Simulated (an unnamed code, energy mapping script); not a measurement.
# CrI2 monolayer: exchange couplings from total energies

How strongly do the moments of CrI2 monolayer couple under r²SCAN+U (2.27 eV)? The plan is to run several orders and fit a Heisenberg model.

Method: r²SCAN with U = 2.27 eV on Cr d, ortho-atomic projectors; plane waves, U on orthogonalised atomic orbitals unless named otherwise, collinear spin, no spin–orbit coupling, in the unnamed code.

## Step 1: Starting point

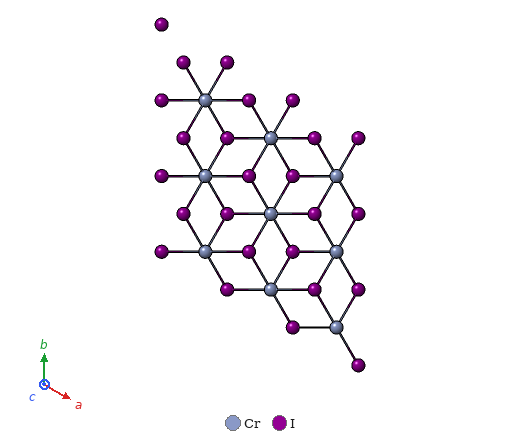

The cell as given, from above (chromium light blue, iodine purple). 3×3×1 cells are drawn. Bonds to atoms that aren't drawn are left out. Some periodic images of atoms are drawn too.

The cell holds 3 atoms: 1 Cr and 2 I. Its edges and angles: a = 4.101 Å, b = 4.101 Å, c = 18.259 Å, α = 90.0°, β = 90.0°, γ = 120.0°. It derives from CrI2. one layer cut from the bulk crystal, unrelaxed, 15 A of vacuum. Vacuum lies along c.

The cell comes from a database of computed structures, and need not be the one that the compound takes in experiment.

The U corrects the self-interaction that lets semilocal functionals spread d and f electrons too far. Its value here is typed, not computed.

## Step 2: A first run with parallel moments

One run in the crystal's own cell, under PBEsol with U = 3.85 eV on Cr d, ortho-atomic projectors, shows which elements keep a moment. Transition or f elements with 0.3 μB or more enter the spin model; moments induced on other atoms do not.

File input.yaml:

```yaml
crystal:
  lattice:
    - [4.101191736, 0.0, 0.0]
    - [-2.050595868, 3.551736229, 0.0]
    - [0.0, 0.0, 18.25888]
  atoms:
    - { symbol: Cr, position: [0.666667, 0.333333, 0.500291], spin: 3.0 }
    - { symbol: I, position: [3.33e-07, 0.999999667, 0.410759] }
    - { symbol: I, position: [0.333333667, 0.666666333, 0.589241] }
magnetization:
  spin_polarized: true
kpoints:
  mp_grid: { grid: [7, 7, 1] }
hamiltonian:
  xc: pbesol
  hubbard:
    sites: [{ species: Cr, l: d, u_eff: 3.85 }]
    projectors: ortho-atomic
scf:
  occupations: { method: fermi_dirac, width: 0.05 }
output:
  eigenvalues: true
```

Launch:

```console
$ dft run input.yaml --threads 4 --pin off --max-ram 8192MiB --backend cpu --events-out ev --progress --plain --runs-dir out
```

Numbers of over 12 decimals in the logs are rounded to 6 here.

What it wrote:

```text
Engine: dft, aarch64-unknown-linux-gnu
Pseudopotentials: kind: paw
Pseudopotential: Cr, paw, valence charge 14, recommended cutoff 420 eV (normal), Cr.paw
Pseudopotential: I, paw, valence charge 17, recommended cutoff 420 eV (normal), I.paw
Functional definition: PBEsol
  exchange = pbesol_x
  correlation = pbesol_c
Crystal: 3 atoms, lattice volume = 265.965 Å³
Basis set: ecut = 420 eV, 5161 PW (Γ)
Bands: 31, of which v1, the nominal top of the filled ones, is band 24 counted from 1 (23 counted from 0)
Symmetry: 6 space group operations
Space group: P3m1 (ITA 156), of the structure as read, at distance tolerance 6.4e-5 Å
Magnetic group: BNS 156.49 (UNI 1279), of the structure as read, at distance tolerance 6.4e-5 Å
k-points: 8 of 49 (time reversal used)
Non-local potential: Cr, projectors of the file, l = 0: 3, l = 1: 2, l = 2: 3, l = 3: 1
Non-local potential: I, projectors of the file, l = 0: 2, l = 1: 2, l = 2: 2, l = 3: 2
PAW form: soft (Blöchl's): semilocal exchange-correlation on the pseudo side does not see the compensation charge
PAW frozen core: Cr, regenerated for the run's functional, and the local potential with it (the file was generated under x = pbe(κ = 0.804, μ = 0.219515), c = pbe(β = 0.066725))
PAW frozen core: I, regenerated for the run's functional, and the local potential with it (the file was generated under x = pbe(κ = 0.804, μ = 0.219515), c = pbe(β = 0.066725))
PAW one-centre angular grid: Cr, 590 points (default); XC on 64 Gauss nodes
PAW one-centre angular grid: I, 590 points (default); XC on 64 Gauss nodes
Initial density: superposition of atomic densities (neutral atoms: chi_scale 0, normalization atom)
Starting moments: Σ|m| = 3 μB on 1 of 3 sites
Initial wavefunctions: pseudopotential atomic-orbital guess
Functional: x = pbesol(κ = 0.804, μ = 0.123457), c = pbesol(β = 0.046)
SCF iter   1: F=—  HF=-18212.381152 eV  |F-HF|=—  |Δ(HF+E_count)|=         —  Δρ=2.14e-2 (↑1.14e-2 ↓2.14e-2)  dr2=2.50e0  dr2_m=2.88e-1  M=4.000 μB ∫|m|=4.134 μB  β_m=1.00  ethr=3.10e-3  ⟨swp⟩=12.0  Hψ=2837  notcnv=0
preconditioner: auto → Resta (q_TF=auto, 2.051 Å⁻¹)  ε∞=2.3  [insulator: Δε(μ)=0.124 eV  Ē_g=9.097 eV  σ=0.050 eV  W_gap=0.55  n_scr=52 (ndim 8)  ℏωp=10.2 eV  f_vac=0.625  D(μ)=2.48/eV (n_scr^D=6)  ε∞_Penn≈2.3  vacuum switching on, ρ_ref=6.0e-3 e/Å³]
spin=Collinear: Resta preconditioning applied to the charge; magnetization (m = ρ↑ − ρ↓) channel mixes plain (no charge-response kernel on spin).
SCF iter   2: F=—  HF=-18212.514199 eV  |F-HF|=—  |Δ(HF+E_count)|=   1.33e-1  Δρ=9.28e-3 (↑9.28e-3 ↓7.60e-3)  dr2=1.65e-1  dr2_m=1.40e-1  M=4.000 μB ∫|m|=4.589 μB  β_m=1.00  ethr=3.10e-3  ⟨swp⟩=3.4  Hψ=1055  notcnv=0  defer=19
[...]
Symmetry: 2 space group operations
k-points: 16 of 49 (time reversal used)
[...]
Starting moments: Σ|m| = 3 μB on 1 of 3 sites; this step starts from the density that it was given
[...]
spin=Collinear: Resta preconditioning applied to the charge; magnetization (m = ρ↑ − ρ↓) channel mixes plain (no charge-response kernel on spin).
[...]
SCF 2 converged in 7 iterations: F = -18212.957577 eV  dr2 = 3.51e-9
[...]
spin=Collinear: Resta preconditioning applied to the charge; magnetization (m = ρ↑ − ρ↓) channel mixes plain (no charge-response kernel on spin).
[...]
SCF 3 converged in 2 iterations: F = -18212.957577 eV  dr2 = 4.39e-10
Symmetry: 1 space group operations
k-points: 25 of 49 (time reversal used)
[...]
spin=Collinear: Resta preconditioning applied to the charge; magnetization (m = ρ↑ − ρ↓) channel mixes plain (no charge-response kernel on spin).
[...]
an SCF along what the orbitals of the run's state read of its open shells (or to have them read: on a GPU, or by another smearing), with 5 of the crystal's symmetry operations given up (25 k-points in place of 8), reached no lower state that the run goes on to. This is no proof of a minimum
SCF converged after 2 iterations
Magnetization: 4.0000 μB (26.0000 up, 22.0000 down)
Absolute magnetization: 4.5256 μB (∫|ρ↑−ρ↓|, with the PAW one-centre terms)
Spin contamination: 0.1557 ħ² per cell (⟨S²⟩ above its minimum at these occupations)
Per-site moments (μB) at R_I (Å): [(3.865555, 1.184412), (-0.097234, 1.186897), (-0.095998, 1.184412)]
Free energy (F): -18212.957577 eV
Harris-Foulkes:  -18212.957577 eV  (|F-HF|=3.57e-10)
Internal energy: -18212.953540 eV  (E = F + TS)
E sigma→0 (E₀):  -18212.955558 eV
Entropy (-TS):   -0.004038 eV (-1.346 meV/atom)
Fermi energy:    -0.445917 eV
--- Per-component energies (eV) ---
  E_band       = -1415.273517
  E_kinetic    = 718.755800
  E_local      = -28283.006563  (includes V_loc(G=0)·N_el)
  E_nonlocal   = -89.704669
  E_hartree    = 13877.929577
  E_xc         = -389.317128
  E_vxc        = -429.531896  (∫ρ·V_xc dr)
  E_hubbard    = 1.061940  (on-site DFT+U / exact-exchange correction)
  E_vhub       = -6.964224  (the Hubbard potential's part of the band-sum identity)
  E_paw        = -10646.062070  (= ΣΔE_a)
  E_vpaw       = -1080.681487  (= ΣTr[D̂ρ^β])
  E_aug_tail   = 0.000411  (compensation charges beyond the density's cutoff)
  E_ewald      = 6596.404877
  E_core_change = 0.984284  (= ΣΔE_core)
  E_smearing   = -0.004038  (= −TS)
  E_closure    = -0.000000  (closes the sum)
  Σ components = -18212.957577   (vs F -18212.957577, Δ=0.00e0)
--- Band table (eV; the first three rows and the last of 32) ---
  k-point 0 ↑: bands = [... 20 lower, -3.0944, -3.0539, -2.4686, -1.7725, -1.7346, -0.4215, 0.1467, 2.6674, ... 3 higher]
  k-point 1 ↑: bands = [... 20 lower, -3.4216, -3.2026, -2.3172, -2.1050, -1.8800, -1.0663, 0.0727, 3.3111, ... 3 higher]
  k-point 2 ↑: bands = [... 20 lower, -3.7052, -3.4441, -2.8085, -2.4684, -2.2579, -1.2070, 0.0146, 3.0919, ... 3 higher]
  k-point 15 ↓: bands = [... 20 lower, -2.7296, -2.5329, 2.9602, 3.1867, 3.4381, 3.6029, 3.7756, 4.2338, ... 3 higher]
Occupation matrices written to <dir>
```

The job ended after 64 s (4 threads of Arm Neoverse V1, shared host; peak memory 1.2 GiB; 4.2 min of CPU time).

Spin moment in the sphere by atom:

| atom | spin moment in the sphere (μB) |
| --- | --- |
| Cr1 | 3.87 |
| I2 | -0.10 |
| I3 | -0.10 |

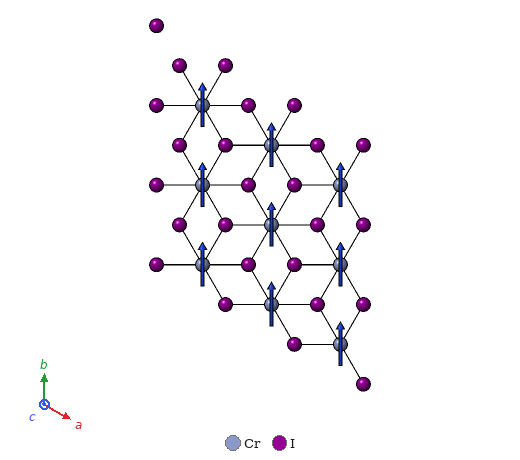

Spin moment in the sphere as arrows, the longest 3.87 μB. Up and down stand for the sign. Arrows give size and sign along the axis of quantisation, drawn up and down the page. Bonds to atoms that aren't drawn are left out. 3×3×1 cells are drawn. Some periodic images of atoms are drawn too.

The run ends ferromagnetic; Cr carries the moments.

## Step 3: Run 1 (parallel; cell A, 6 atoms)

The parallel order is the zero of energy for this cell and mesh.

File input.yaml:

```yaml
crystal:
  lattice:
    - [4.101191736, 0.0, 0.0]
    - [-4.101191736, 7.103472458, 0.0]
    - [0.0, 0.0, 18.25888]
  atoms:
    - { symbol: Cr, position: [0.666667, 0.1666665, 0.500291], spin: 3.0 }
    - { symbol: Cr, position: [0.666667, 0.6666665, 0.500291], spin: 3.0 }
    - { symbol: I, position: [3.33e-07, 0.499999834, 0.410759] }
    - { symbol: I, position: [3.33e-07, 0.999999834, 0.410759] }
    - { symbol: I, position: [0.333333667, 0.333333166, 0.589241] }
    - { symbol: I, position: [0.333333667, 0.833333166, 0.589241] }
magnetization:
  spin_polarized: true
kpoints:
  mp_grid: { grid: [8, 4, 1] }
hamiltonian:
  xc: r2scan
  hubbard:
    sites:
      - { species: Cr, l: d, u_eff: 2.27 }
      - { site: 0, l: d, u_eff: 2.27, starting_ns: [{ spin: up, occupation_matrix: cr1_major }, { spin: down, occupation_matrix: cr1_minor }] }
      - { site: 1, l: d, u_eff: 2.27, starting_ns: [{ spin: up, occupation_matrix: cr1_major }, { spin: down, occupation_matrix: cr1_minor }] }
    projectors: ortho-atomic
    occupation_matrices:
      cr1_major:
        matrix:
          - [0.993, 0.0, 0.0, 0.0, 0.0]
          - [0.0, 0.99, 0.0, 0.0, 0.003]
          - [0.0, 0.0, 0.56, 0.293, 0.0]
          - [0.0, 0.0, 0.293, 0.795, 0.0]
          - [0.0, 0.003, 0.0, 0.0, 0.992]
      cr1_minor:
        matrix:
          - [0.027, 0.0, 0.0, 0.0, 0.0]
          - [0.0, 0.079, 0.0, 0.0, -0.037]
          - [0.0, 0.0, 0.099, -0.051, 0.0]
          - [0.0, 0.0, -0.051, 0.064, 0.0]
          - [0.0, -0.037, 0.0, 0.0, 0.056]
scf:
  occupations: { method: fermi_dirac, width: 0.03 }
output:
  eigenvalues: true
  write_density: true
  write_potential: true
  elf: true
  volumetric_format: npy
```

What it wrote:

```text
[...]
Crystal: 6 atoms, lattice volume = 531.931 Å³
Basis set: ecut = 500 eV, 13501 PW (Γ), exchange–correlation on 120×240×540 points (64 copies of the dense FFT grid, shifted against one another)
Bands: 62, of which v1, the nominal top of the filled ones, is band 48 counted from 1 (47 counted from 0)
Symmetry: 4 space group operations
[...]
k-points: 13 of 32 (time reversal used)
[...]
Starting moments: Σ|m| = 6 μB on 2 of 6 sites
[...]
SCF iter   1: F=—  HF=-36878.521965 eV  |F-HF|=—  |Δ(HF+E_count)|=         —  Δρ=2.21e-2 (↑1.82e-2 ↓2.21e-2)  dr2=6.26e0  dr2_τ=7.80e-2  dr2_m=8.46e-1  M=8.000 μB ∫|m|=8.089 μB  β_m=1.00  ethr=3.10e-3  ⟨swp⟩=12.5  Hψ=8236  notcnv=0  defer=2
[...]
SCF iter  13: F=-36879.424691 eV  HF=-36879.424690 eV  |F-HF|=1.39e-7  |Δ(HF+E_count)|=   4.13e-7  Δρ=1.50e-6 (↑1.50e-6 ↓1.41e-6)  dr2=2.30e-8  dr2_τ=7.54e-10  dr2_m=5.22e-10  M=8.000 μB ∫|m|=8.636 μB  ethr=1.04e-10  ⟨swp⟩=16.8  Hψ=6851  notcnv=0
SCF 1 converged in 13 iterations: F = -36879.424691 eV  dr2 = 2.30e-8
[...]
WARN: The output density's exchange-correlation potential varies sharply where the density is thin. Do not read a vacuum level from v_tot or v_xc, or from such a field of the output density. On a cell that repeats whose density bears no net charge and no dipole along the vacuum's axis use v_es (v_loc + v_h of the components); under efield.dipole_correction with no amplitude use v_es + v_field, which holds any externa [...]
this state was not tested for a lower state beside it, because the mixer in use, unlike msr1, does not test its closes by its own steps (another_mixer; see scf.mixing.algorithm and scf.lower_state_search)
SCF converged after 13 iterations
Magnetization: 8.0000 μB (52.0000 up, 44.0000 down)
Absolute magnetization: 8.6418 μB (∫|ρ↑−ρ↓|, with the PAW one-centre terms)
[...]
Per-site moments (μB) at R_I (Å): [(3.818671, 1.184412), (3.818671, 1.184412), (-0.055730, 1.186897), (-0.055730, 1.186897), (-0.055016, 1.184412), (-0.055016, 1.184412)]
Free energy (F): -36879.424691 eV
[...]
Internal energy: -36879.424644 eV  (E = F + TS)
E sigma→0 (E₀):  -36879.424667 eV
Entropy (-TS):   -0.000046 eV (-0.008 meV/atom)
Fermi energy:    -0.354111 eV
[...]
--- Specified on-site occupations, and those of the state reported ---
  electrons in the specified blocks: 9.3100 specified, 9.3118 found
  site 1 (l=d) ↑: largest change of an orbital's occupation 0.0009; electrons 4.3300 specified, 4.3313 found; spectral distance 0.0010
[...]
site 1 (l=d) ↓: largest change of an orbital's occupation 0.0007; electrons 0.3250 specified, 0.3247 found; spectral distance 0.0007
[...]
--- Band table (eV; the first three rows and the last of 26) ---
  k-point 0 ↑: bands = [... 44 lower, -3.2338, -2.8215, -2.8114, -2.7268, -2.0190, -1.9790, -0.7312, -0.5308, ... 10 higher]
  k-point 1 ↑: bands = [... 44 lower, -2.8821, -2.8819, -2.7855, -2.5675, -2.3740, -2.0741, -0.7310, -0.6106, ... 10 higher]
  k-point 2 ↑: bands = [... 44 lower, -2.7830, -2.7830, -2.6303, -2.6303, -2.4017, -2.4017, -0.7070, -0.7070, ... 10 higher]
  k-point 12 ↓: bands = [... 44 lower, 2.6005, 2.6005, 3.1283, 3.1283, 3.2106, 3.2106, 4.0016, 4.0016, ... 10 higher]
Occupation matrices written to <dir>
```

Run time: 80 s. Hardware: 4 threads; peak memory 2.9 GiB.

Spin moment in the sphere by atom:

| atom | spin moment in the sphere (μB) |
| --- | --- |
| Cr1 | 3.82 |
| Cr2 | 3.82 |
| I3 | -0.06 |
| I4 | -0.06 |
| I5 | -0.06 |
| I6 | -0.06 |

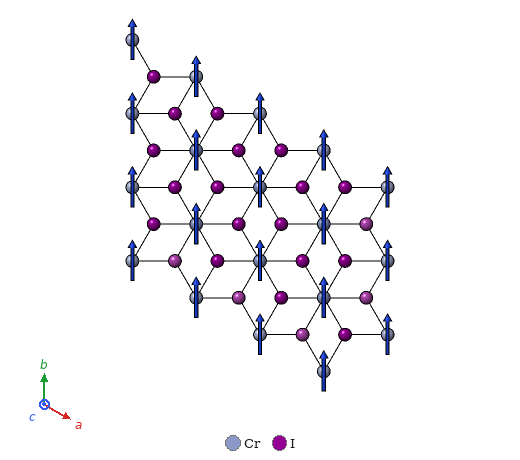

Spin moment in the sphere as arrows, the longest 3.82 μB. Up and down stand for the sign. Arrows give size and sign along the axis of quantisation, drawn up and down the page. 3×1×1 cells are drawn. Some periodic images of atoms are drawn too.

The run ends ferromagnetic.

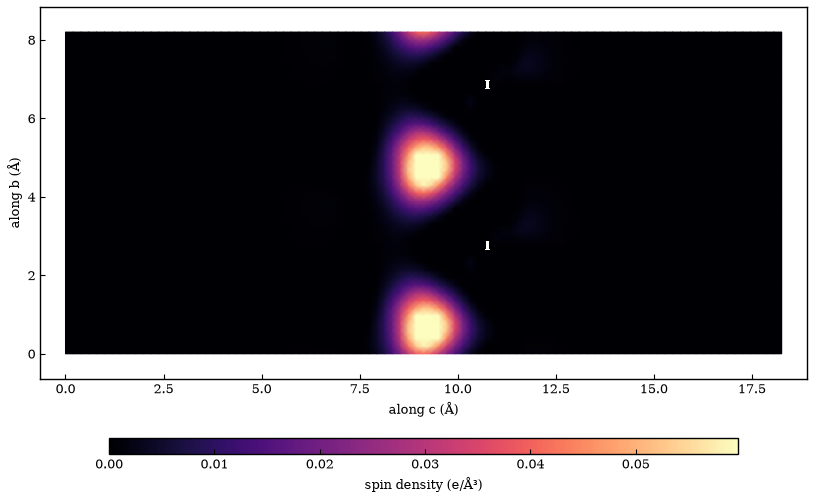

Spin density in the cb plane at fractional x = 0.333, with atoms of I within 0.2 Å of it.

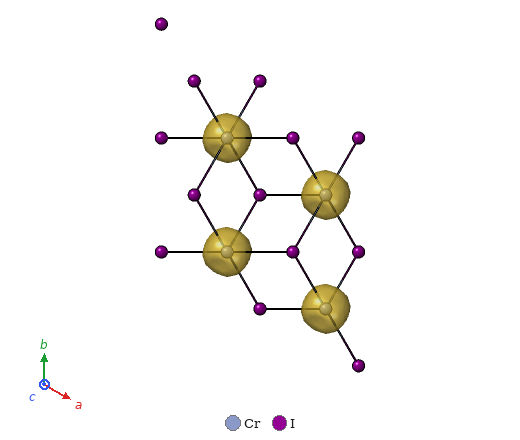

Surface of spin density = 0.32 e/Å³, which holds about 70 % of the integral of its size. 2×1×1 cells are drawn. Bonds to atoms that aren't drawn are left out.

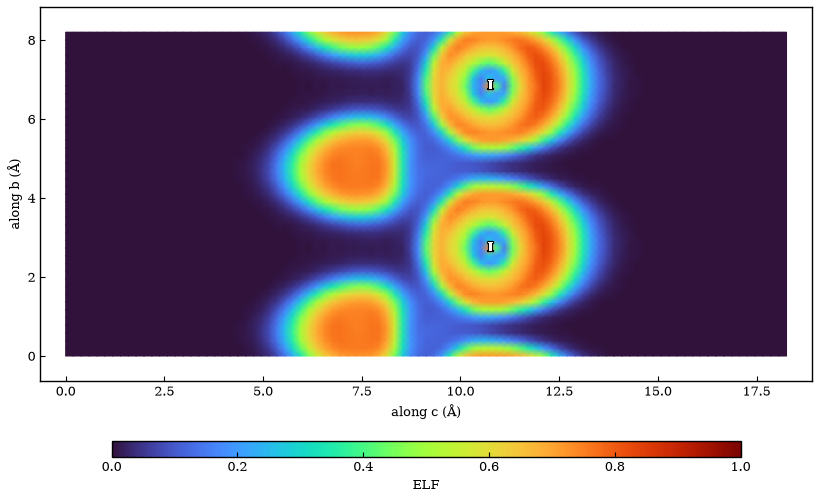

ELF in the cb plane at fractional x = 0.333, with atoms of I within 0.2 Å of it. It is the smooth field of the valence electrons, not physical close to the nuclei.

(Part 1 of 3 ends here.)

[Logs and program files are shortened in this print: banners, set-up blocks, solver, clock and traceback lines can be left out without a mark of their own.]

[Logs are printed without paths, hosts, clocks, repeated set-up lines and the standing remarks that a program may print on its own settings, such as how far it seeks lower states.]

[Hosts, paths, dates, database ids (printed as entryN), source tags and the programs' standing remarks are cut or masked in the printed files.]

[Where a cell is said to come from a database of computed structures, the database is the Materials Project.]
